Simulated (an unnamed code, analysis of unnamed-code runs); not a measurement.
# Migration in BaCd2P2 (P-3m1): V_Cd hop (3.2 Å), charge −2, part 3 of 3

Aim: the barrier of one jump in BaCd2P2 (P-3m1) at charge −2: V_Cd hop (3.2 Å). The model is a cell of 40 host atoms with 1 Cd taken out; Cd is the atom that moves.

unnamed code; plane-wave PAW DFT, PBEsol; nudged elastic band between two relaxed defect structures at fixed charge in a uniform background.

So far: Starting point; Relaxation of the start point, charge −2; Relaxation of the end point, charge −2.

## (4) Nudged elastic band, charge −2

3 movable images are laid between the ends on a pair-potential path, which keeps atoms from colliding in the first guess. Each image feels the true force across the path and a spring force along it. The highest image is set to climb to the top of the path.

This step: plane-wave PAW DFT, PBEsol; nudged elastic band between two relaxed defect structures at fixed charge in a uniform background.

File qm2.neb/input.yaml:

```yaml
crystal:
  lattice:
    - [8.73635088, 6.0e-08, 0.0]
    - [-4.36817549, 7.56590177, 0.0]
    - [0.0, 0.0, 14.93468606]
  atoms:
    - { symbol: Ba, position: [0.00040078, 0.00160752, -0.00614991] }
    - { symbol: Cd, position: [0.33363581, 0.16616806, 0.18395268] }
    - { symbol: Cd, position: [0.16674988, 0.33340414, 0.31931095] }
    - { symbol: P, position: [0.33635708, 0.16573319, 0.36705013] }
    - { symbol: P, position: [0.16466625, 0.33407099, 0.13485916] }
    - { symbol: Ba, position: [-0.00027024, -4.18e-06, 0.50629254] }
    - { symbol: Cd, position: [0.32432682, 0.16351168, 0.68073045] }
    - { symbol: Cd, position: [0.17779746, 0.35606567, 0.80880396] }
    - { symbol: P, position: [0.33442934, 0.16414207, 0.86413456] }
    - { symbol: P, position: [0.17140875, 0.3429405, 0.63436828] }
    - { symbol: Ba, position: [-0.0005296, 0.50154405, -0.00260446] }
    - { symbol: Cd, position: [0.33377861, 0.66618711, 0.18246253] }
    - { symbol: Cd, position: [0.16732284, 0.83472418, 0.31938182] }
    - { symbol: P, position: [0.3363588, 0.66583926, 0.36538142] }
    - { symbol: P, position: [0.16472297, 0.83535845, 0.13492421] }
    - { symbol: Ba, position: [0.00784992, 0.50272624, 0.50860258] }
    - { symbol: Cd, position: [0.17756027, 0.82475643, 0.80899414] }
    - { symbol: P, position: [0.3354446, 0.66625298, 0.87588254] }
    - { symbol: P, position: [0.16408174, 0.83537578, 0.63416625] }
    - { symbol: Ba, position: [0.50032938, 0.0019032, -0.00252382] }
    - { symbol: Cd, position: [0.83371942, 0.16622756, 0.18394922] }
    - { symbol: Cd, position: [0.66764196, 0.33440759, 0.3204316] }
    - { symbol: P, position: [0.83540958, 0.16672967, 0.36742919] }
    - { symbol: P, position: [0.66503634, 0.33477746, 0.13526457] }
    - { symbol: Ba, position: [0.49745528, -0.00753285, 0.50868133] }
    - { symbol: Cd, position: [0.83991058, 0.15965536, 0.6799401] }
    - { symbol: Cd, position: [0.66836038, 0.33398495, 0.81660388] }
    - { symbol: P, position: [0.83803671, 0.16412489, 0.86351209] }
    - { symbol: P, position: [0.66538252, 0.33426753, 0.63702599] }
    - { symbol: Ba, position: [0.50066439, 0.50066485, -0.00305619] }
    - { symbol: Cd, position: [0.83375233, 0.66628572, 0.18393649] }
    - { symbol: Cd, position: [0.66868013, 0.83544804, 0.3193211] }
    - { symbol: P, position: [0.83624651, 0.66564159, 0.36701902] }
    - { symbol: P, position: [0.66588279, 0.83520182, 0.13482108] }
    - { symbol: Ba, position: [0.50030892, 0.49960359, 0.50619732] }
    - { symbol: Cd, position: [0.83588318, 0.67509414, 0.68080256] }
    - { symbol: Cd, position: [0.64606443, 0.82432856, 0.80906509] }
    - { symbol: P, position: [0.83779644, 0.66794331, 0.86408772] }
    - { symbol: P, position: [0.65616957, 0.82806165, 0.63454167] }
total_charge: -2
basis:
  ecutwfc: 420
  xc_grid: 2
hamiltonian:
  xc: pbesol
kpoints:
  mp_grid: { grid: [1, 1, 1], shift: [0.25, 0.25, 0.25] }
scf:
  occupations: { method: fixed }
  max_iter: 100
output:
  forces: true
neb:
  images: 3
  f_tol: 0.03
  climbing: true
  initial_path: idpp
  max_iterations: 45
  order_check: true
  optimiser: lbfgs
  final_atoms:
    - { symbol: Ba, position: [-0.00654579, -0.00177786, -0.00605208] }
    - { symbol: Cd, position: [0.33380652, 0.16669152, 0.18215523] }
[... 5 atom lines left out ...]
    - { symbol: Cd, position: [0.16139982, 0.34134494, 0.82263173] }
[... 1 atom line left out ...]
    - { symbol: P, position: [0.163242, 0.33671837, 0.63902337] }
[... 6 atom lines left out ...]
    - { symbol: Cd, position: [0.16568085, 0.8257263, 0.82187193] }
    - { symbol: P, position: [0.34565168, 0.6729859, 0.8680212] }
    - { symbol: P, position: [0.1636683, 0.83284428, 0.63843669] }
[... 5 atom lines left out ...]
    - { symbol: Ba, position: [0.50091615, 0.00037419, 0.50571427] }
    - { symbol: Cd, position: [0.82318027, 0.14461304, 0.69378501] }
[... 1 atom line left out ...]
    - { symbol: P, position: [0.82992113, 0.15784423, 0.86826858] }
[... 7 atom lines left out ...]
    - { symbol: Cd, position: [0.82371668, 0.67612682, 0.69365726] }
    - { symbol: Cd, position: [0.35531691, 0.67661477, 0.69345106] }
    - { symbol: P, position: [0.83738957, 0.66549454, 0.86848049] }
    - { symbol: P, position: [0.66591518, 0.83460336, 0.62664415] }
```

Started as:

```bash
$ dft run input.yaml --threads 4 --pin off --max-ram 7536MiB --backend cpu --events-out ev --progress --plain --runs-dir out
```

Numbers of over 12 decimals in the logs are rounded to 6 here.

The program printed:

```text
[...]
Warning: neb: disabling space-group detection — the band's intermediate images generally break the endpoint symmetry, so the full k-mesh is solved, and no spatial operation symmetrises the density, except that a semilocal band can use its path's symmetry [...]
[...]
parallel-image band execution: 3 concurrent image workers
NEB image 0
Crystal: 39 atoms, lattice volume = 987.158 Å³
Basis set: ecut = 420 eV, 19339 PW (Γ), exchange–correlation on 120×120×200 points (8 copies of the dense FFT grid, shifted against one another)
Bands: 278, of which v1, the nominal top of the filled ones, is band 231 counted from 1 (230 counted from 0)
Symmetry: 1 space group operations
k-points: 1
[...]
SCF iter   1: F=—  HF=-181511.317802 eV  |F-HF|=—  |Δ(HF+E_count)|=         —  Δρ=2.35e-2  dr2=7.77e0  ethr=1.77e-3  ⟨swp⟩=7.0  Hψ=964  notcnv=0  defer=41
[...]
SCF iter  10: F=-181509.179427 eV  HF=-181509.179427 eV  |F-HF|=1.66e-8  |Δ(HF+E_count)|=   1.72e-9  Δρ=1.79e-6  dr2=2.86e-8  ethr=2.16e-11  ⟨swp⟩=6.0  Hψ=1208  notcnv=0
SCF 1 converged in 10 iterations: F = -181509.179427 eV  dr2 = 2.86e-8
[...]
NSCF: frozen V_eff on 1 k-points
NEB image 4
SCF iter   1: F=—  HF=-181511.317388 eV  |F-HF|=—  |Δ(HF+E_count)|=         —  Δρ=2.35e-2  dr2=7.77e0  ethr=1.77e-3  ⟨swp⟩=7.0  Hψ=964  notcnv=0  defer=41
[...]
SCF iter  10: F=-181509.179312 eV  HF=-181509.179312 eV  |F-HF|=5.94e-9  |Δ(HF+E_count)|=   5.83e-8  Δρ=1.48e-6  dr2=2.17e-8  ethr=2.16e-11  ⟨swp⟩=6.0  Hψ=1211  notcnv=0
SCF 2 converged in 10 iterations: F = -181509.179312 eV  dr2 = 2.17e-8
[...]
NEB end point (image 0): max|allowed force component| = 6.441e-3 eV/Å (the criterion of neb.relax_end_points is 1.000e-2)
NEB end point (image 4): max|allowed force component| = 1.162e-2 eV/Å (the criterion of neb.relax_end_points is 1.000e-2)
NEB image 1
SCF iter   1: F=—  HF=-181510.957651 eV  |F-HF|=—  |Δ(HF+E_count)|=         —  Δρ=2.35e-2  dr2=7.80e0  ethr=1.77e-3  ⟨swp⟩=7.0  Hψ=963  notcnv=0  defer=41
[...]
SCF iter  10: F=-181508.816927 eV  HF=-181508.816927 eV  |F-HF|=1.04e-8  |Δ(HF+E_count)|=   1.04e-7  Δρ=1.77e-6  dr2=3.14e-8  ethr=2.16e-11  ⟨swp⟩=6.0  Hψ=1209  notcnv=0
SCF 3 converged in 10 iterations: F = -181508.816927 eV  dr2 = 3.14e-8
NEB image 2
SCF iter   1: F=—  HF=-181510.691696 eV  |F-HF|=—  |Δ(HF+E_count)|=         —  Δρ=2.35e-2  dr2=7.81e0  ethr=1.77e-3  ⟨swp⟩=7.0  Hψ=963  notcnv=0  defer=41
[...]
SCF iter  10: F=-181508.550643 eV  HF=-181508.550643 eV  |F-HF|=4.19e-9  |Δ(HF+E_count)|=   1.62e-8  Δρ=9.35e-7  dr2=2.09e-8  ethr=2.16e-11  ⟨swp⟩=4.0  Hψ=1262  notcnv=0
SCF 4 converged in 10 iterations: F = -181508.550643 eV  dr2 = 2.09e-8
NEB image 3
SCF iter   1: F=—  HF=-181510.965898 eV  |F-HF|=—  |Δ(HF+E_count)|=         —  Δρ=2.35e-2  dr2=7.80e0  ethr=1.77e-3  ⟨swp⟩=7.0  Hψ=960  notcnv=0  defer=43
[...]
SCF iter  10: F=-181508.825059 eV  HF=-181508.825059 eV  |F-HF|=7.74e-9  |Δ(HF+E_count)|=   1.07e-7  Δρ=1.64e-6  dr2=2.78e-8  ethr=2.16e-11  ⟨swp⟩=6.0  Hψ=1208  notcnv=0
SCF 5 converged in 10 iterations: F = -181508.825059 eV  dr2 = 2.78e-8
NEB iter   1: max|band force component| = 8.387e-1 eV/Å  barrier→ = 0.6288 eV  barrier← = 0.6287 eV  Δτ_max = 0.0148 Å  (50 SCF iters)
[... from here on, the SCF cycles and remarks between the steps are left out ...]
NEB iter   2: max|band force component| = 4.772e-1 eV/Å  barrier→ = 0.5996 eV  barrier← = 0.5995 eV  CI = image 2  Δτ_max = 0.0082 Å  (17 SCF iters)
NEB iter   3: max|band force component| = 2.835e-1 eV/Å  barrier→ = 0.5853 eV  barrier← = 0.5852 eV  CI = image 2  Δτ_max = 0.0423 Å  (16 SCF iters)
NEB iter   4: max|band force component| = 2.014e-1 eV/Å  barrier→ = 0.5436 eV  barrier← = 0.5435 eV  CI = image 2  Δτ_max = 0.0261 Å  (22 SCF iters)
NEB iter   5: max|band force component| = 1.833e-1 eV/Å  barrier→ = 0.5371 eV  barrier← = 0.5370 eV  CI = image 2  Δτ_max = 0.0329 Å  (21 SCF iters)
NEB iter   6: max|band force component| = 1.232e-1 eV/Å  barrier→ = 0.5289 eV  barrier← = 0.5287 eV  CI = image 2  Δτ_max = 0.0180 Å  (21 SCF iters)
NEB iter   7: max|band force component| = 6.284e-2 eV/Å  barrier→ = 0.5230 eV  barrier← = 0.5229 eV  CI = image 2  Δτ_max = 0.0180 Å  (21 SCF iters)
NEB iter   8: max|band force component| = 5.330e-2 eV/Å  barrier→ = 0.5191 eV  barrier← = 0.5190 eV  CI = image 2  Δτ_max = 0.0206 Å  (20 SCF iters)
NEB iter   9: max|band force component| = 6.534e-2 eV/Å  barrier→ = 0.5164 eV  barrier← = 0.5162 eV  CI = image 2  Δτ_max = 0.0012 Å  (19 SCF iters)
NEB iter  10: max|band force component| = 4.793e-2 eV/Å  barrier→ = 0.5161 eV  barrier← = 0.5160 eV  CI = image 2  Δτ_max = 0.0074 Å  (10 SCF iters)
NEB iter  11: max|band force component| = 3.506e-2 eV/Å  barrier→ = 0.5150 eV  barrier← = 0.5149 eV  CI = image 2  Δτ_max = 0.0066 Å  (18 SCF iters)
NEB iter  12: max|band force component| = 6.565e-2 eV/Å  barrier→ = 0.5145 eV  barrier← = 0.5144 eV  CI = image 2  Δτ_max = 0.0013 Å  (15 SCF iters)
NEB iter  13: max|band force component| = 4.246e-2 eV/Å  barrier→ = 0.5143 eV  barrier← = 0.5142 eV  CI = image 2  Δτ_max = 0.0043 Å  (10 SCF iters)
NEB iter  14: max|band force component| = 3.796e-2 eV/Å  barrier→ = 0.5140 eV  barrier← = 0.5139 eV  CI = image 2  Δτ_max = 0.0033 Å  (15 SCF iters)
NEB iter  15: max|band force component| = 5.228e-2 eV/Å  barrier→ = 0.5139 eV  barrier← = 0.5138 eV  CI = image 2  Δτ_max = 0.0009 Å  (15 SCF iters)
NEB iter  16: max|band force component| = 3.218e-2 eV/Å  barrier→ = 0.5138 eV  barrier← = 0.5136 eV  CI = image 2  Δτ_max = 0.0038 Å  (10 SCF iters)
NEB iter  17: max|band force component| = 3.457e-2 eV/Å  barrier→ = 0.5136 eV  barrier← = 0.5135 eV  CI = image 2  Δτ_max = 0.0007 Å  (15 SCF iters)
NEB iter  18: max|band force component| = 2.658e-2 eV/Å  barrier→ = 0.5135 eV  barrier← = 0.5134 eV  CI = image 2  Δτ_max = 0.0444 Å  (7 SCF iters)
NEB iter  19: max|band force component| = 4.392e-2 eV/Å  barrier→ = 0.5122 eV  barrier← = 0.5121 eV  CI = image 2  Δτ_max = 0.0943 Å  (7 SCF iters)
NEB iter  20: max|band force component| = 3.054e-2 eV/Å  barrier→ = 0.5118 eV  barrier← = 0.5117 eV  CI = image 2  Δτ_max = 0.0124 Å  (22 SCF iters)
NEB iter  21: max|band force component| = 7.345e-3 eV/Å  barrier→ = 0.5116 eV  barrier← = 0.5115 eV  CI = image 2  Δτ_max = 0.0000 Å  (228 SCF iters)
SCF converged after 5 iterations
Free energy (F): -181508.667829 eV
[...]
Internal energy: -181508.667829 eV  (E = F + TS)
E sigma→0 (E₀):  -181508.667829 eV
Fermi energy:    9.127616 eV
[...]
--- Forces (eV/Å), atoms counted from 1 ---
  atom   1  Ba     0.00036092     0.00289602     0.00109834
  atom   2  Cd    -0.00049903     0.00103791    -0.00219000
  [... 5 atoms left out ...]
  atom   8  Cd     0.00009780    -0.00055532    -0.00039548
  [... 1 atom left out ...]
  atom  10  P      0.00139660     0.00096366     0.00191209
  [... 6 atoms left out ...]
  atom  17  Cd     0.00014441     0.00230321    -0.00225879
  atom  18  P     -0.00313648    -0.00162852     0.00210678
  [... 7 atoms left out ...]
  atom  26  Cd    -0.00123442     0.00056799     0.00148352
  [... 1 atom left out ...]
  atom  28  P     -0.00090687    -0.00079678    -0.00209984
  [... 7 atoms left out ...]
  atom  36  Cd     0.00108775    -0.00052628    -0.00015487
  atom  37  Cd    -0.00116211     0.00017829     0.00125872
  atom  38  P     -0.00089282     0.00032404    -0.00037178
  atom  39  P      0.00291864     0.00221119    -0.00383777
  max |Σ_I F_I| component: 2.62e-5 eV/Å
--- Band table (eV) ---
[...]
this run last wrote the band of iteration 21 to <dir>; this run last wrote the band within `neb.f_tol` of iteration 18 to <dir>
--- NEB band (5 images, 21 band iterations, 579 SCF iterations) ---
  forward barrier  = 0.511598 eV
  backward barrier = 0.511483 eV
  climbing image's point = a first-order saddle point (lowest curvatures found: -1.00 and 0.25 eV/Å²)
  energies are F+E_penalty+E_count in eV, relative to image 0
  image     s (Å)  Δ vs image 0  max|band force component| (eV/Å)
      0    0.0000      0.000000                                 —
      1    0.7665      0.252361                          5.022e-3
  *   2    1.5330      0.511598                          3.842e-3
      3    2.3013      0.251739                          7.345e-3
      4    3.0696      0.000115                                 —
  saddle-point geometry (image 2):
  cell:  # Å, volume = 987.1584 Å³
    - [8.73635088, 6.0e-8, 0.0]
    - [-4.36817549, 7.56590177, 0.0]
    - [0.0, 0.0, 14.93468606]
  atoms:
    - { symbol: Ba, position: [-0.009268, -0.003734, -0.007851] }
    - { symbol: Cd, position: [0.330217, 0.164434, 0.182430] }
    - { symbol: Cd, position: [0.168988, 0.335982, 0.318325] }
    - { symbol: P, position: [0.339548, 0.167919, 0.366045] }
    - { symbol: P, position: [0.162777, 0.332867, 0.134459] }
    - { symbol: Ba, position: [0.012997, 0.006975, 0.504929] }
    - { symbol: Cd, position: [0.331221, 0.167609, 0.683261] }
    - { symbol: Cd, position: [0.157942, 0.337874, 0.816246] }
    - { symbol: P, position: [0.331137, 0.162850, 0.865260] }
    - { symbol: P, position: [0.178617, 0.349132, 0.638425] }
    - { symbol: Ba, position: [-0.011619, 0.494041, -0.002334] }
    - { symbol: Cd, position: [0.330910, 0.664689, 0.182392] }
    - { symbol: Cd, position: [0.169246, 0.835181, 0.318367] }
    - { symbol: P, position: [0.338514, 0.667395, 0.366413] }
    - { symbol: P, position: [0.161912, 0.833439, 0.134785] }
    - { symbol: Ba, position: [0.010647, 0.504663, 0.510454] }
    - { symbol: Cd, position: [0.160159, 0.822904, 0.815565] }
    - { symbol: P, position: [0.315856, 0.655827, 0.880836] }
    - { symbol: P, position: [0.172565, 0.838307, 0.637247] }
    - { symbol: Ba, position: [0.498106, 0.000774, -0.002772] }
    - { symbol: Cd, position: [0.832450, 0.165024, 0.184242] }
    - { symbol: Cd, position: [0.671198, 0.336513, 0.320187] }
    - { symbol: P, position: [0.838667, 0.168127, 0.368124] }
    - { symbol: P, position: [0.661857, 0.333052, 0.136552] }
    - { symbol: Ba, position: [0.500849, -0.000563, 0.506194] }
    - { symbol: Cd, position: [0.843449, 0.163079, 0.686365] }
    - { symbol: Cd, position: [0.670166, 0.333390, 0.819338] }
    - { symbol: P, position: [0.822773, 0.151864, 0.864196] }
    - { symbol: P, position: [0.670238, 0.338128, 0.637338] }
    - { symbol: Ba, position: [0.500525, 0.501563, -0.003609] }
    - { symbol: Cd, position: [0.832122, 0.665768, 0.184260] }
    - { symbol: Cd, position: [0.670486, 0.836313, 0.320201] }
    - { symbol: P, position: [0.839454, 0.667522, 0.367834] }
    - { symbol: P, position: [0.662880, 0.833595, 0.136198] }
    - { symbol: Ba, position: [0.503285, 0.500233, 0.505385] }
    - { symbol: Cd, position: [0.841232, 0.678024, 0.687037] }
    - { symbol: Cd, position: [0.500763, 0.750317, 0.751320] }
    - { symbol: P, position: [0.828826, 0.662665, 0.865339] }
    - { symbol: P, position: [0.685552, 0.845154, 0.621779] }
```

Wall time 6.4 min (4 threads of AMD EPYC 9R45, shared host); peak memory 4.5 GiB; 21 min of CPU time.

Images along the path:

```tsv
image	path (Å)	energy (eV)	Cd37: x, y, z (Å)
0	0.000	0.0000	2.043, 6.237, 12.083
1	0.766	0.2524	1.568, 6.019, 11.695
2	1.533	0.5116	1.097, 5.677, 11.221
3	2.301	0.2517	0.626, 5.332, 10.746
4	3.070	0.0001	0.149, 5.119, 10.356
```

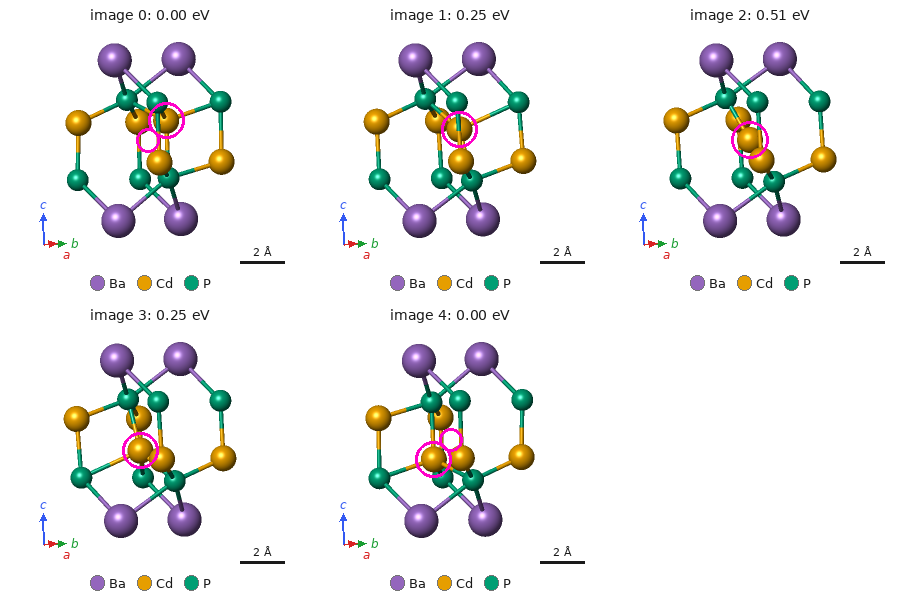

Images along the path; Cd37 is ringed. A ring with no atom in it marks the middle of the ideal hop.

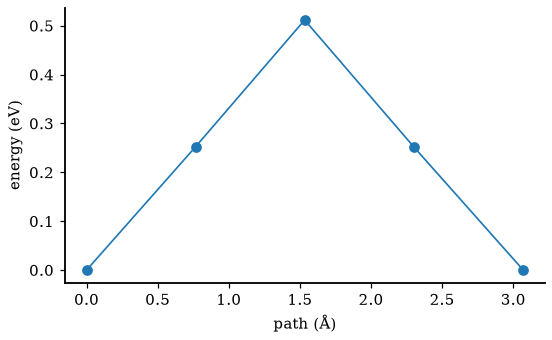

Energy along the path.

This step gave:

```
free energy      : -181508.6678 eV
barrier forward  : 0.5116 eV
barrier backward : 0.5115 eV
end less start   : 1.15e-4 eV
hop length       : 2.797 Å
```

Track of the atom that was set to move:

```tsv
image	x (Å)	y (Å)	z (Å)	nearest neighbour	distance (Å)
0	2.043	6.237	12.08	P	2.553
1	1.568	6.019	11.7	P	2.443
2	1.097	5.677	11.22	P	2.387
3	0.626	5.332	10.75	P	2.444
4	0.149	5.119	10.36	P	2.553
```

The band met its tolerance of 0.03 eV/Å after 21 iterations, with image 2 on top (the start counts as 0). Cd37, which moves farthest between the ends, has 4 P at 2.55 to 2.76 Å nearest at the start and 2 P at 2.39 Å at the top.

## (5) Outcome

```json
{
 "barrier forward": "0.51 eV",
 "barrier backward": "0.51 eV",
 "end less start": "0.00 eV",
 "hop length": "2.80 Å",
 "band iterations, as the log counts them": "21"
}
```

**Reading.** The top of the band lies 0.51 eV above the start and 0.51 eV above the end, which are alike in energy and neighbours. With an assumed prefactor of 1e13 per second it gives one hop a second along this one path at about 200 K; whether such hops link up through the crystal wasn't checked. At the top Cd37 stands 2.39 Å from its nearest P, 0.17 Å closer than at the start. No image-charge correction is applied; it largely cancels along a path if the charge stays localised alike. Limits: one k-point off the zone centre stands for the whole zone; periodic copies of the defect are only 8.7 Å apart; spin–orbit coupling, which can matter with heavy atoms, is left out.

[Logs are printed without paths, hosts, clocks, repeated set-up lines and the standing remarks that a program may print on its own settings, such as how far it seeks lower states.]

[Hosts, paths, dates, database ids (printed as entryN), source tags and the programs' standing remarks are cut or masked in the printed files.]
